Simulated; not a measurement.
# C₃H₄Cd: single-point calculation

The run: single-point calculation of C₃H₄Cd (CdMe(CCH)). Method and program: RKS B3LYP-D4/def2-TZVP.

The geometry comes from this level: PBE0-D4/def2-SVP.

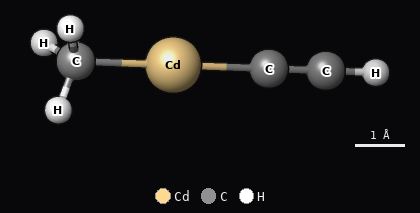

The structure (ball-and-stick view, seen at a tilt). Sticks mark near contacts. Bond lengths as drawn: C–C 1.22 Å, C–Cd 2.05 to 2.10 Å and C–H 1.08 to 1.10 Å.

### Input
```yaml
crystal:
  periodic: [false, false, false]
  atoms:
    - {symbol: Cd, position_ang: [-0.000622, -0.001542, 0.016207]}
    - {symbol: C, position_ang: [-0.005092, -0.019074, 2.111523]}
    - {symbol: H, position_ang: [-0.850192, 0.566320, 2.503598]}
    - {symbol: H, position_ang: [0.925987, 0.414644, 2.505978]}
    - {symbol: H, position_ang: [-0.093435, -1.047684, 2.491982]}
    - {symbol: C, position_ang: [0.004390, 0.016909, -2.036677]}
    - {symbol: C, position_ang: [0.007921, 0.029643, -3.258290]}
    - {symbol: H, position_ang: [0.011023, 0.040784, -4.334321]}
basis:
  gaussian: {orbitals: def2-TZVP, initial_orbitals: start.molden}
hamiltonian: {xc: {name: B3LYP}, dispersion: d4}
scf: {omitted_lower_state_checks: [starts]}
output: {orbitals: {seedname: orbitals}}
```

Launch command:
```bash
dft run in.yaml --threads 4 --pin off --events-out ev --progress --plain --max-ram 3916MiB
```

### What the program printed
```
Functional definition: B3LYP
  name "B3LYP"
  cite "Stephens, Devlin, Chabalowski & Frisch, J. Phys. Chem. 98, 11623 (1994) doi:10.1021/j100096a001"
  cite "Becke, Phys. Rev. A 38, 3098 (1988) doi:10.1103/PhysRevA.38.3098"
  cite "Lee, Yang & Parr, Phys. Rev. B 37, 785 (1988) doi:10.1103/PhysRevB.37.785"
  cite "Vosko, Wilk & Nusair, Can. J. Phys. 58, 1200 (1980) doi:10.1139/p80-159"
  parameter a0 = 0.2
  parameter ax = 0.72
  parameter ac = 0.81
  exchange = (1 - a0 - ax)*slater_x + ax*b88_x + a0*exact_x
  correlation = (1 - ac)*vwn_rpa_c + ac*lyp_c
these checks for a lower state are left out or cut short: starts
1114 factors; their error is unknown
mean field evaluation 1: about -7742.0119 eV, gradient 6.0e0 eV
mean field evaluation 2: about -7742.0692 eV, gradient 4.8e-2 eV
mean field evaluation 4: about -7742.1237 eV, gradient 1.9e-4 eV
mean field -7742.12369716 eV, -284.5177980707 hartree, gradient 2.1e-5 eV, S^2 0.000000; 0 other end points of the search recorded, 0 dependent functions left out
reference -7742.12396476 eV, -284.5178079050 hartree; 21, 21 occupied and 136, 136 virtual orbitals, 1114 factors
Total energy: -7742.34331680 eV, -284.5258689436 hartree
Checks for a lower state left out: starts
```

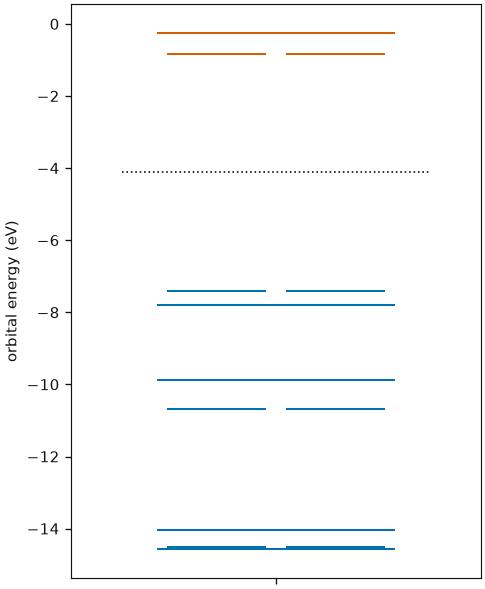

Orbital energies near the frontier; the dotted line parts filled from empty levels, and levels within 0.02 eV of each other stand side by side. Highest filled −7.40 eV, lowest empty −0.84 eV, 6.56 eV apart.

### Summary

```json
{"quantity": "outcome", "value": "converged"}
{"quantity": "total energy", "value": "−7742.3433 eV"}
{"quantity": "mean-field energy", "value": "−7742.1240 eV"}
{"quantity": "dispersion energy", "value": "−0.2194 eV"}
{"quantity": "SCF solution under orbital rotations", "value": "stable"}
{"quantity": "HOMO", "value": "−7.40 eV"}
{"quantity": "LUMO", "value": "−0.84 eV"}
{"quantity": "hardware", "value": "4 threads of AMD EPYC, 23 GiB of memory available, shared host"}
{"quantity": "wall time", "value": "1.3 s (CPU time 4.3 s)"}
{"quantity": "peak memory", "value": "0.3 GiB"}
```
